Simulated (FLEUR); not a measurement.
```
CELL_PARAMETERS angstrom
6.35214 0.00000 0.00000
0.00000 0.00000 -6.35214
0.00000 6.35214 0.00000
ATOMIC_POSITIONS crystal
I 0.50000 0.50000 0.00000
I 0.00000 0.50000 0.50000
I 0.00000 0.00000 0.00000
I 0.50000 0.00000 0.50000
Cu 0.75000 0.75000 0.25000
Cu 0.25000 0.75000 0.75000
Cu 0.25000 0.25000 0.25000
Cu 0.75000 0.25000 0.75000
```

Space group F-43m.

Computed with FLEUR Kohn-Sham DFT of a periodic cell, LDA, DFT+U, all-electron (FLEUR MaX-R8.1 (patched build s14)).

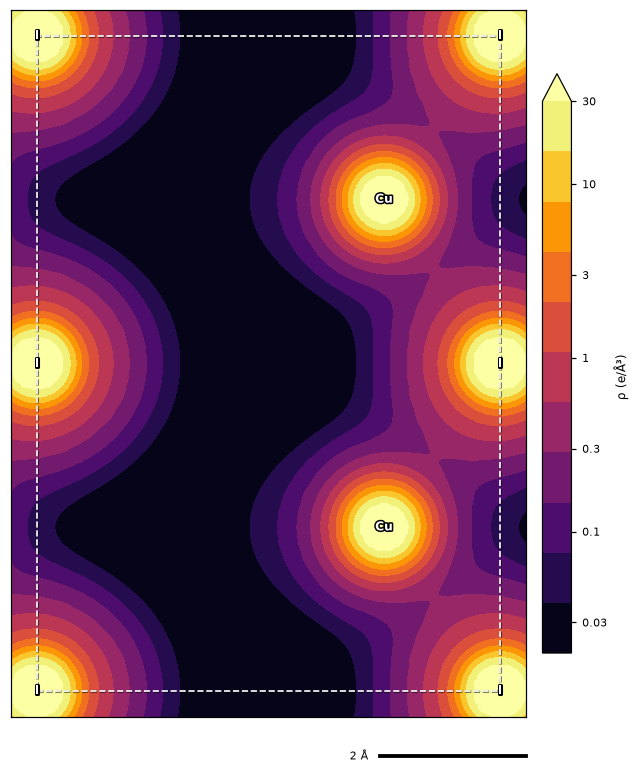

CuI. Total electron density on the (101) plane of the conventional cell.

The calculation treats all electrons.

Question: Describe what can be read from this map.

Answer:
- The section cuts through I and Cu sites.
- Cu–I (2.75 Å): the density is about 0.33 e/Å³ at the midpoint, with its minimum of 0.29 e/Å³ about 1.2 Å from Cu.
- Between the atoms the lowest density in this plane is 0.006 e/Å³.

Question: Does the calculation give a band gap?

Answer: It is gapped, with a Kohn–Sham gap of 1.3 eV on the k-point mesh, an upper bound to the gap of this method.

Timing: the LDA+U single point behind this (2 atoms in its input) took 64 s of wall time on one thread of Intel Xeon Platinum 8259CL (Skylake/Cascade Lake). Launch command: `inpgen -f crystal.txt -profile fastHighL; fleur`. The host was shared, so the time is rough.
